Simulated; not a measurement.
# AsBr₂ (quartet): from a generated start to a stationary point

Aim: relax a generated start of AsBr₂ (quartet) and see which bonds hold.

Computed with an electronic-structure code, Gaussian basis. Level: UKS PBE0/def2-TZVP.

### Step 1. Where the work starts

3 atoms, charge 0, spin multiplicity 4.

Atoms are counted from 1 here; the program's logs count them from 0.

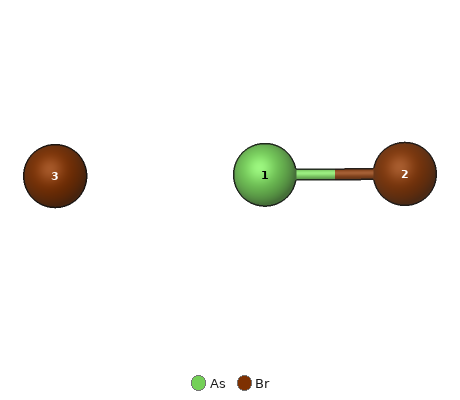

Start geometry, drawn with arsenic green, bromine brown; atoms are numbered from 1 in the order of the file.

The start was built by rule and, where that kept it together, relaxed with GFN2-xTB. Sticks and bond lists go by distance. No spin-orbit coupling is included. 

### Step 2. The run

Contents of in.yaml:

```yaml
crystal:
  periodic: [false, false, false]
  atoms:
    - {symbol: As, position_ang: [0.000000, 0.000000, -0.385005]}
    - {symbol: Br, position_ang: [0.000000, 0.000000, -2.697316]}
    - {symbol: Br, position_ang: [0.000000, 0.000000, 3.082321]}
basis:
  gaussian: {orbitals: def2-TZVP}
magnetization: {spin_polarized: true, initial_magnetization: 3}
hamiltonian: {xc: pbe0}
relax: {f_tol: 0.004, max_steps: 80}
```

The run is started by

```bash
$ dft run in.yaml --threads 1 --pin off --events-out ev --progress --plain --max-ram 2176MiB
```

What it wrote:

```text
Functional definition: PBE0
  name "PBE0"
  cite "Adamo & Barone, J. Chem. Phys. 110, 6158 (1999) doi:10.1063/1.478522"
  cite "Perdew, Burke & Ernzerhof, Phys. Rev. Lett. 77, 3865 (1996) doi:10.1103/PhysRevLett.77.3865"
  parent pbe
  parameter a = 0.25
  parameter kappa = 0.804
  parameter beta = 0.06672455060314922
  exchange = (1 - a)*pbe_x(kappa = kappa, mu = beta*pi^2/3) + a*exact_x
  correlation = pbe_c(beta = beta)
1018 factors; integrals over basis functions are off by at most 4.3e-4 eV
mean field evaluation 1: about -200908.5989 eV, gradient 8.8e0 eV
mean field evaluation 2: about -200908.8821 eV, gradient 6.5e0 eV
mean field evaluation 4: about -200908.9857 eV, gradient 8.0e-1 eV
mean field evaluation 8: about -200909.0298 eV, gradient 5.4e-2 eV
mean field evaluation 16: about -200909.0298 eV, gradient 2.8e-5 eV
mean field evaluation 32: about -200909.0283 eV, gradient 5.9e-2 eV
mean field -200909.02980494 eV, -7383.2706643002 hartree, gradient 6.2e-9 eV, S^2 3.758508; 1 other end points of the search recorded, 0 dependent functions left out
the calculation of the forces begins
reference -200909.02983142 eV, -7383.2706652732 hartree; 53, 50 occupied and 91, 94 virtual orbitals, 1018 factors
relax step   1: F+E_penalty+E_count = -200909.02980494 eV  Δ(F+E_penalty+E_count) = +0.000e0 eV  max|allowed force component| = 2.698e-1 eV/Å  Δτ_max = 0.0000 Å  (130 SCF iters, accepted)
these checks for a lower state are left out or cut short: starts, cluster_reference, orbital_swaps, neighbouring_geometries, increment
1018 factors; integrals over basis functions are off by at most 4.3e-4 eV
mean field -200909.03670019 eV, -7383.2709176956 hartree, gradient 3.8e-6 eV, S^2 3.758556; 0 other end points of the search recorded, 0 dependent functions left out
the calculation of the forces begins
reference -200909.03672655 eV, -7383.2709186645 hartree; 53, 50 occupied and 91, 94 virtual orbitals, 1018 factors
relax step   2: F+E_penalty+E_count = -200909.03670019 eV  Δ(F+E_penalty+E_count) = -6.895e-3 eV  max|allowed force component| = 1.959e-1 eV/Å  Δτ_max = 0.0233 Å  (65 SCF iters, accepted)
these checks for a lower state are left out or cut short: starts, cluster_reference, orbital_swaps, neighbouring_geometries, increment
1018 factors; integrals over basis functions are off by at most 4.5e-4 eV
mean field -200909.04611283 eV, -7383.2712636038 hartree, gradient 3.9e-6 eV, S^2 3.758592; 0 other end points of the search recorded, 0 dependent functions left out
the calculation of the forces begins
reference -200909.04613898 eV, -7383.2712645650 hartree; 53, 50 occupied and 91, 94 virtual orbitals, 1018 factors
relax step   3: F+E_penalty+E_count = -200909.04611283 eV  Δ(F+E_penalty+E_count) = -9.413e-3 eV  max|allowed force component| = 4.511e-1 eV/Å  Δτ_max = 0.0451 Å  (67 SCF iters, accepted)
these checks for a lower state are left out or cut short: starts, cluster_reference, orbital_swaps, neighbouring_geometries, increment
1018 factors; integrals over basis functions are off by at most 4.4e-4 eV
mean field evaluation 64: about -200909.1044 eV, gradient 2.1e-3 eV
mean field -200909.10437061 eV, -7383.2734045378 hartree, gradient 1.0e-5 eV, S^2 3.758876; 0 other end points of the search recorded, 0 dependent functions left out
the calculation of the forces begins
reference -200909.10439586 eV, -7383.2734054656 hartree; 53, 50 occupied and 91, 94 virtual orbitals, 1018 factors
relax step   4: F+E_penalty+E_count = -200909.10437061 eV  Δ(F+E_penalty+E_count) = -5.826e-2 eV  max|allowed force component| = 1.207e0 eV/Å  Δτ_max = 0.1951 Å  (57 SCF iters, accepted)
these checks for a lower state are left out or cut short: starts, cluster_reference, orbital_swaps, neighbouring_geometries, increment
1018 factors; integrals over basis functions are off by at most 1.3e-3 eV
mean field -200909.21420648 eV, -7383.2774409316 hartree, gradient 2.3e-5 eV, S^2 3.759187; 0 other end points of the search recorded, 0 dependent functions left out
the calculation of the forces begins
reference -200909.21423103 eV, -7383.2774418339 hartree; 53, 50 occupied and 91, 94 virtual orbitals, 1018 factors
relax step   5: F+E_penalty+E_count = -200909.21420648 eV  Δ(F+E_penalty+E_count) = -1.098e-1 eV  max|allowed force component| = 1.780e0 eV/Å  Δτ_max = 0.1930 Å  (41 SCF iters, accepted)
these checks for a lower state are left out or cut short: starts, cluster_reference, orbital_swaps, neighbouring_geometries, increment
1024 factors; integrals over basis functions are off by at most 1.7e-3 eV
mean field -200909.34727566 eV, -7383.2823311339 hartree, gradient 7.2e-5 eV, S^2 3.758571; 0 other end points of the search recorded, 0 dependent functions left out
the calculation of the forces begins
reference -200909.34729972 eV, -7383.2823320180 hartree; 53, 50 occupied and 91, 94 virtual orbitals, 1024 factors
relax step   6: F+E_penalty+E_count = -200909.34727566 eV  Δ(F+E_penalty+E_count) = -1.331e-1 eV  max|allowed force component| = 1.896e0 eV/Å  Δτ_max = 0.1925 Å  (38 SCF iters, accepted)
these checks for a lower state are left out or cut short: starts, cluster_reference, orbital_swaps, neighbouring_geometries, increment
1026 factors; integrals over basis functions are off by at most 1.0e-3 eV
mean field evaluation 96: about -200909.1782 eV, gradient 1.9e-3 eV
mean field -200909.17818204 eV, -7383.2761170579 hartree, gradient 2.1e-5 eV, S^2 3.757636; 0 other end points of the search recorded, 0 dependent functions left out
the calculation of the forces begins
reference -200909.17820581 eV, -7383.2761179315 hartree; 53, 50 occupied and 91, 94 virtual orbitals, 1026 factors
relax step   7: F+E_penalty+E_count = -200909.17818204 eV  Δ(F+E_penalty+E_count) = +1.691e-1 eV  max|allowed force component| = 3.155e0 eV/Å  Δτ_max = 0.1940 Å  (40 SCF iters, rejected (line search))
these checks for a lower state are left out or cut short: starts, cluster_reference, orbital_swaps, neighbouring_geometries, increment
1024 factors; integrals over basis functions are off by at most 1.3e-3 eV
mean field -200909.48428512 eV, -7383.2873661387 hartree, gradient 6.9e-5 eV, S^2 3.758703; 0 other end points of the search recorded, 0 dependent functions left out
the calculation of the forces begins
reference -200909.48430923 eV, -7383.2873670245 hartree; 53, 50 occupied and 91, 94 virtual orbitals, 1024 factors
relax step   8: F+E_penalty+E_count = -200909.48428512 eV  Δ(F+E_penalty+E_count) = -1.370e-1 eV  max|allowed force component| = 9.002e-2 eV/Å  Δτ_max = 0.0970 Å  (38 SCF iters, accepted)
these checks for a lower state are left out or cut short: starts, cluster_reference, orbital_swaps, neighbouring_geometries, increment
1024 factors; integrals over basis functions are off by at most 1.3e-3 eV
mean field -200909.48485806 eV, -7383.2873871938 hartree, gradient 1.6e-5 eV, S^2 3.758771; 0 other end points of the search recorded, 0 dependent functions left out
the calculation of the forces begins
reference -200909.48488218 eV, -7383.2873880802 hartree; 53, 50 occupied and 91, 94 virtual orbitals, 1024 factors
relax step   9: F+E_penalty+E_count = -200909.48485806 eV  Δ(F+E_penalty+E_count) = -5.729e-4 eV  max|allowed force component| = 1.928e-3 eV/Å  Δτ_max = 0.0079 Å  (39 SCF iters, accepted)
1024 factors; integrals over basis functions are off by at most 1.3e-3 eV
mean field evaluation 128: about -200909.4849 eV, gradient 1.5e-3 eV
mean field -200909.48485806 eV, -7383.2873871938 hartree, gradient 1.6e-5 eV, S^2 3.758771; 1 other end points of the search recorded, 0 dependent functions left out
the calculation of the forces begins
reference -200909.48488218 eV, -7383.2873880802 hartree; 53, 50 occupied and 91, 94 virtual orbitals, 1024 factors
Total energy: -200909.48488218 eV, -7383.2873880802 hartree
Atom 0 at     0.000000    -0.000000    -0.000146 Å, force    -0.000000     0.000000     0.001928 eV/Å
Atom 1 at    -0.000000     0.000000    -2.400760 Å, force     0.000000    -0.000000    -0.001330 eV/Å
Atom 2 at    -0.000000     0.000000     2.400906 Å, force     0.000000    -0.000000    -0.000598 eV/Å
Dipole moment:    -0.000000     0.000000    -0.000258 e Å
```

Run time: 7.1 min. Hardware: 1 thread of Intel Xeon Platinum 8488C, shared host; peak memory 0.69 GiB.

The steps of the relaxation: (the energy doesn't fall at every step)

| step | energy from step 1 (eV) | largest force component (eV/Å) |
| --- | --- | --- |
| 1 | 0.0000 | 0.2698 |
| 2 | -0.0069 | 0.1959 |
| 3 | -0.0163 | 0.4511 |
| 4 | -0.0746 | 1.2074 |
| 5 | -0.1844 | 1.7805 |
| 6 | -0.3175 | 1.8963 |
| 7 | -0.1484 | 3.1550 |
| 8 | -0.4545 | 0.0900 |
| 9 | -0.4551 | 0.0019 |

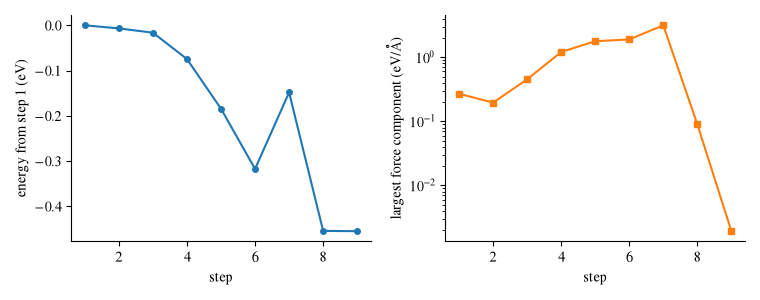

Energy and largest force along the relaxation.

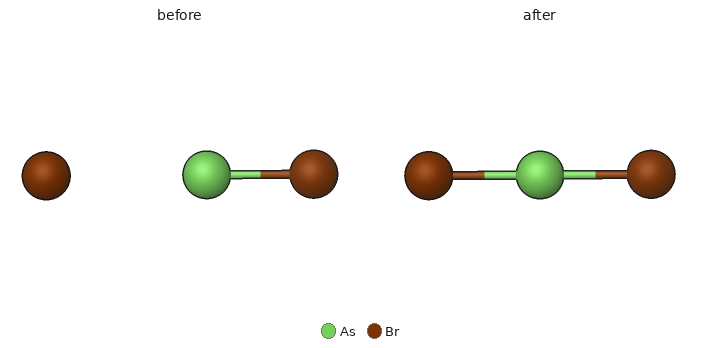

Before and after, at one scale.

Close pairs (by a distance rule), those that changed most:

| bond | before (Å) | after (Å) | change (Å) |
| --- | --- | --- | --- |
| As1–Br3 | 3.467 | 2.401 | -1.066 |
| As1–Br2 | 2.312 | 2.401 | +0.088 |

Mulliken charges at the end point, from the report:

| atom | value (e) |
| --- | --- |
| As1 | 0.29 |
| Br2 | -0.14 |
| Br3 | -0.14 |

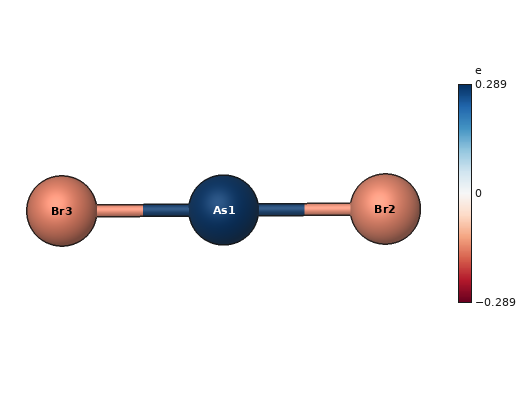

Mulliken charges at the end point, from the report, as colours on the atoms.

At the end: Bond lengths: As1–Br2 2.401 Å, As1–Br3 2.401 Å. Angles: Br2–As1–Br3 180.0°.

### Step 3. What came out

| quantity | value |
| --- | --- |
| steps | 9 |
| energy gained | 0.455 eV |
| shift from the start (rms) | 0.483 Å |
| total energy | -200909.4849 eV |
| dipole moment | 0.00 D |
| ⟨S²⟩ | 3.759 |

What this shows: By distance, As1–Br3 formed. As1–Br3 went from 3.467 to 2.401 Å. No vibrations were run, so this is a stationary point, not a proven minimum, and this spin need not be the ground state's.
